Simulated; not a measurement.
# V_O in ZnO (P6_3mc), charge 0, part 2 of 2

Aim: the structure, spin and electronic states of V_O in ZnO (P6_3mc) with charge 0. The model is a cell of 72 host atoms with 1 O taken out.

Plane-wave PAW DFT, r2SCAN; relaxation and single points of a defect supercell.

So far: The starting structure; Relaxing the atoms, r2SCAN.

## Step 3: Single point on the relaxed structure

Level of this step: plane-wave PAW DFT, r2SCAN; single point of a neutral defect supercell on the structure relaxed with r2SCAN; PAW set soft_1.

The relaxed structure is kept and the sampling changed to a 2×2×2 shifted mesh. This run also reports how far each state near the gap is spread.

The sampling is now a 2×2×2 shifted mesh.

The input, q0.point/input.yaml:

```yaml
crystal:
  checkpoint: "../q0.relax.run"
  host: checkpoint
basis:
  ecutwfc: 500
  xc_grid: 2
hamiltonian:
  xc: r2scan
  pseudopotentials: { kind: paw, paw: { folder: soft_1 } }
kpoints:
  mp_grid: { grid: [2, 2, 2], shift: [0.5, 0.5, 0.5] }
scf:
  occupations: { method: fermi_dirac, width: 0.01 }
  max_iter: 60
output:
  forces: true
  eigenvalues: true
  charged_corrections:
    epsilon: [5.3, 5.3, 5.34]
    static_epsilon: [10.07, 10.07, 10.93]
    defect_position: [0.555556, 0.444444, 0.439946]
  eigenstates: { localisation: true }
  populations: true
  band_densities: [{ bands: [v1, v1] }, { bands: [c1, c1] }]
  write_density: true
  write_potential: true
  volumetric_format: npy
  elf: true
checkpoint:
  read: "../q0.relax.run"
  write: "../q0.point.run"
  compress: false
  write_wavefunctions: false
  write_every: 100000
```

Run with:

```console
> dft run input.yaml --threads 4 --pin off --max-ram 15073MiB --backend cpu --events-out ev --progress --plain --runs-dir out
```

Numbers of over 12 decimals in the logs are rounded to 6 here.

Log:

```text
[...]
crystal.checkpoint: the structure is that of <dir>, a `relax` run, at its step 6: its result, under r2scan at a charge of 0 e; 71 atoms read, 0 with a starting moment; crystal.structure_sha256 for this input is
[...]
Crystal: 71 atoms, lattice volume = 812.558 Å³
Basis set: ecut = 500 eV, 20719 PW (Γ), exchange–correlation on 144×144×150 points (8 copies of the dense FFT grid, shifted against one another)
Bands: 392, of which v1, the nominal top of the filled ones, is band 321 counted from 1 (320 counted from 0)
Symmetry: 1 space group operations
[...]
k-points: 4 of 8 (time reversal used)
[...]
Stability of the state it starts from, as read at its close in the unpolarized treatment: not read negative (Ritz values of 1 − χ₀K, real part plus size of imaginary part, from 0.99 to 1.1, by its mixing steps under no symmetry)
[...]
SCF iter   8: F=-139647.093995 eV  HF=-139647.093995 eV  |F-HF|=1.07e-8  |Δ(HF+E_count)|=   3.25e-8  Δρ=1.73e-6  dr2=2.32e-8  dr2_τ=1.02e-9  ethr=1.56e-11  ⟨swp⟩=10.8  Hψ=10095  notcnv=0
SCF 1 converged in 8 iterations: F = -139647.093995 eV  dr2 = 2.32e-8
[...]
SCF converged after 8 iterations
Free energy (F): -139647.093995 eV
[...]
Internal energy: -139647.093995 eV  (E = F + TS)
E sigma→0 (E₀):  -139647.093995 eV
Fermi energy:    8.600883 eV
[...]
--- Forces (eV/Å), atoms counted from 1 ---
  atom   1  Zn    -0.00959208     0.00251387    -0.02490317
  atom   2  Zn     0.00900871    -0.00495865    -0.00037443
  [... 25 atoms left out ...]
  atom  28  O     -0.00915040     0.00026687     0.01769139
  [... 1 atom left out ...]
  atom  30  Zn    -0.00271260    -0.04558182     0.01691983
  [... 1 atom left out ...]
  atom  32  O      0.00622607    -0.00019233    -0.02748933
  atom  33  Zn     0.00073316     0.00397206    -0.04048266
  [... 1 atom left out ...]
  atom  35  O      0.01540721    -0.02047854     0.03048160
  [... 1 atom left out ...]
  atom  37  Zn    -0.03255007     0.01609198     0.02553602
  [... 1 atom left out ...]
  atom  39  O      0.02279825    -0.00842855    -0.03349295
  [... 19 atoms left out ...]
  atom  59  O     -0.00570263     0.01092005     0.00427220
  [... 1 atom left out ...]
  atom  61  Zn     0.04438244     0.02566138     0.01137189
  [... 1 atom left out ...]
  atom  63  O      0.00127681    -0.00837777    -0.03391196
  [... 8 atoms left out ...]
  max |Σ_I F_I| component: 4.21e-3 eV/Å
--- Band table (eV) ---
[...]
[... further k-points left out ...]
--- Löwdin populations: 71 sites ---
  site symbol       q [e]
     0     Zn     10.5129
     1     Zn     10.5102
  [... 25 atoms left out ...]
    27      O      7.3275
  [... 1 atom left out ...]
    29     Zn     10.7527
  [... 1 atom left out ...]
    31      O      7.3276
    32     Zn     10.7689
  [... 1 atom left out ...]
    34      O      7.3276
  [... 1 atom left out ...]
    36     Zn     10.7518
  [... 1 atom left out ...]
    38      O      7.3276
  [... 19 atoms left out ...]
    58      O      7.3276
  [... 1 atom left out ...]
    60     Zn     10.7525
  [... 1 atom left out ...]
    62      O      7.3275
  [... 8 atoms left out ...]
  spilling = 0.009751 (of n_electrons = 642.000000)
--- Band densities, each state counted as filled ---
  window                                       electrons  max residual (eV)  cut levels
  bands: [v1, v1]                               2.000000             1.8e-9           0
  bands: [c1, c1]                               2.000000             1.1e-4           0
```

It took 3.4 min on 4 threads of Arm Neoverse V2, shared host; peak memory 7 GiB.

Under r2SCAN at a 2×2×2 shifted mesh the largest force component on this structure is 0.05 eV/Å.

From eigenstates.tsv, first k-point; energies on the run's zero. The participation number counts the atoms that a state is spread over, of 71; bands count from 0.

```csv
spin,band,energy (eV),occupation,participation,largest share on,share
both,315,7.015,2.00,54.5,O46,0.03
both,316,7.038,2.00,55.8,O16,0.03
both,317,7.069,2.00,51.4,O38,0.04
both,318,7.173,2.00,57.3,O54,0.03
both,319,7.265,2.00,55.7,O23,0.03
both,320,7.421,2.00,22.7,Zn33,0.09
both,321,10.175,0.00,63.7,Zn61,0.04
both,322,10.810,0.00,44.4,Zn37,0.07
both,323,10.879,0.00,43.3,Zn30,0.06
both,324,11.527,0.00,49.4,Zn61,0.05
both,325,11.684,0.00,42.0,Zn33,0.07
```

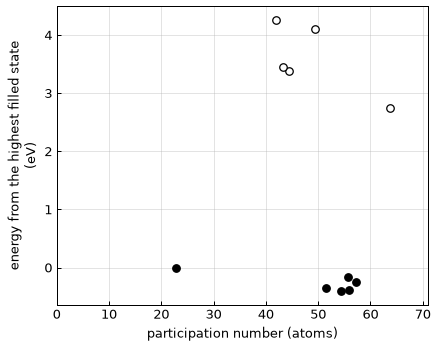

States next to the filling edge at the first k-point: energy against spread. Filled marks are occupied, open marks empty.

Under r2SCAN at the first k-point of a 2×2×2 shifted mesh, the highest filled state is spread over 23 of 71 atoms, and the lowest empty one, 2.75 eV above it, is spread over 64 of 71 atoms.

Löwdin populations of the atoms near the centre, and their excess over far atoms of the same element, which can also hold differences between inequivalent host sites (the log counts sites from 0):

```csv
atom,distance from the centre (Å),electrons,excess
Zn33,1.64,10.769,0.259
Zn61,1.67,10.752,0.243
Zn37,1.69,10.752,0.242
Zn30,1.69,10.753,0.243
O59,3.06,7.328,0.004
O63,3.07,7.328,0.004
O28,3.07,7.328,0.004
O35,3.07,7.328,0.004
```

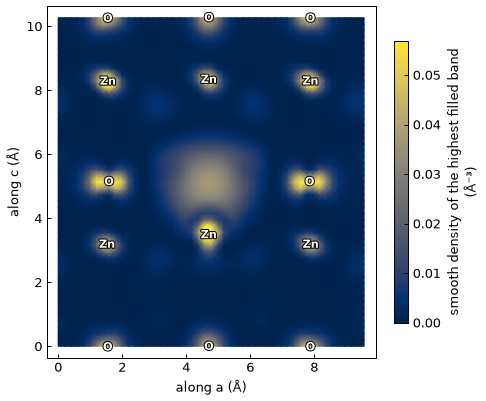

Smooth density of the highest filled band in the ac plane at fractional y = 0.444, through the centre, with atoms of Zn and O within 0.45 Å of it.

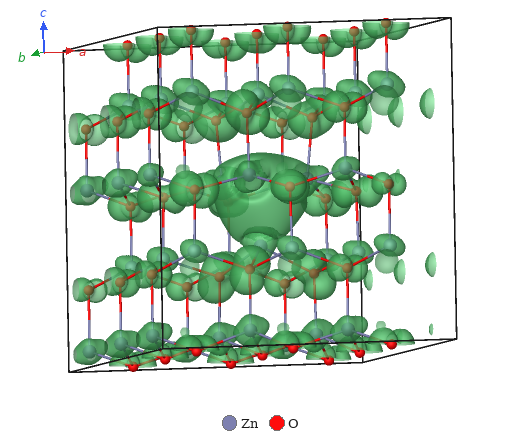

Surface of smooth density of the highest filled band = 0.0077 Å⁻³, which holds about 70 % of the integral of its size.

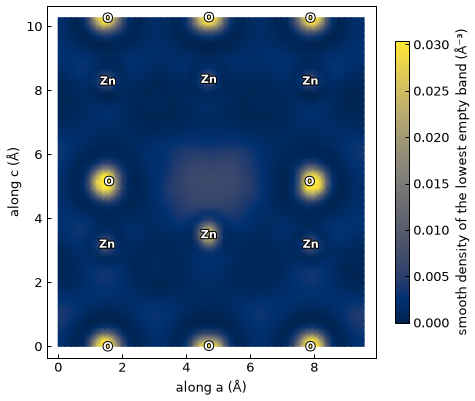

Smooth density of the lowest empty band in the ac plane at fractional y = 0.444, through the centre, with atoms of Zn and O within 0.45 Å of it.

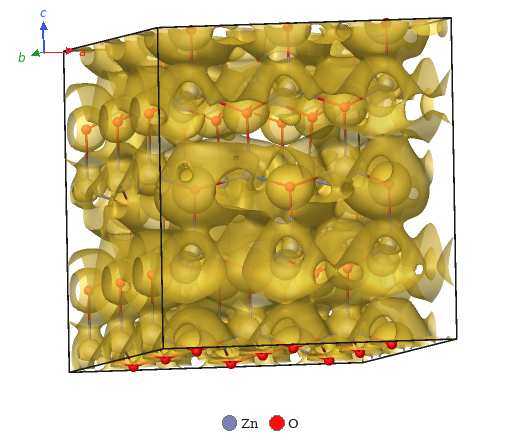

Surface of smooth density of the lowest empty band = 0.0021 Å⁻³, which holds about 70 % of the integral of its size.

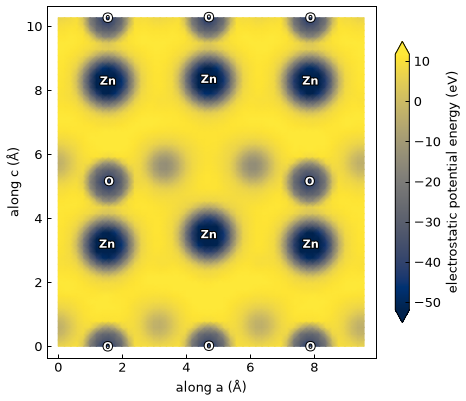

Electrostatic potential energy in the ac plane at fractional y = 0.444, through the centre, with atoms of Zn and O within 0.45 Å of it. With pseudopotentials it is smooth inside the atoms' cores, unlike the true potential.

From the caveats of place-levels on the r2SCAN run of this state at a 2×2×2 shifted mesh, each cut to its opening words:

- charge 0: its displacements don't fall off away from the defect: farther atoms stand 0.021 Å off the host's places

## Step 4: Results

* charge: 0
* total moment: none, the run has no spin polarisation
* energy gained in the first finished relaxation of this state as set up: 1.93 eV, from the randomly displaced start
* largest displacement from the ideal sites: 0.31 Å
* atoms nearest to the centre: Zn 1.64, Zn 1.67, Zn 1.69, Zn 1.69, O 3.06, O 3.07, O 3.07, O 3.07, O 3.08, O 3.08, O 3.12, O 3.13 Å
* highest filled state at the first k-point: spread over 23 of 71 atoms
* lowest empty state at the first k-point: 2.75 eV above it, spread over 64 of 71 atoms

**Reading.** At charge 0 the cell relaxes by 1.93 eV from its start (a figure that depends in part on that start) in its first finished relaxation; after the last one (r2SCAN) atoms stand up to 0.31 Å from the ideal sites; at the first k-point the highest filled state is spread over 23 of 71 atoms and the lowest empty one lies 2.75 eV above it. place-levels (r2SCAN) holds charge 0 at 0 μB, and puts (+1/0) at 0.00 eV (no change of the lowest state) and (0/−1) at 1.34 eV (with band filling) above the valence top, with a gap of 1.30 eV. The energy fell by 1.930 eV from the randomly displaced start; against the sites as typed, Zn33 ends farthest off, by 0.31 Å, once the mean shift is taken out. What this leaves open: r2SCAN makes the gap too small and tends to spread out bound carriers.

[Logs are printed without paths, hosts, clocks, repeated set-up lines and the standing remarks that a program may print on its own settings, such as how far it seeks lower states.]

[Hosts, paths, dates, database ids (printed as entryN), source tags and the programs' standing remarks are cut or masked in the printed files.]

[A defect's name tells the site on which it was built; relaxed atoms can leave that site.]

[For some hosts the program warned that the k-mesh of the response run may be too coarse for force constants and the static dielectric constant; such warnings are not shown here.]
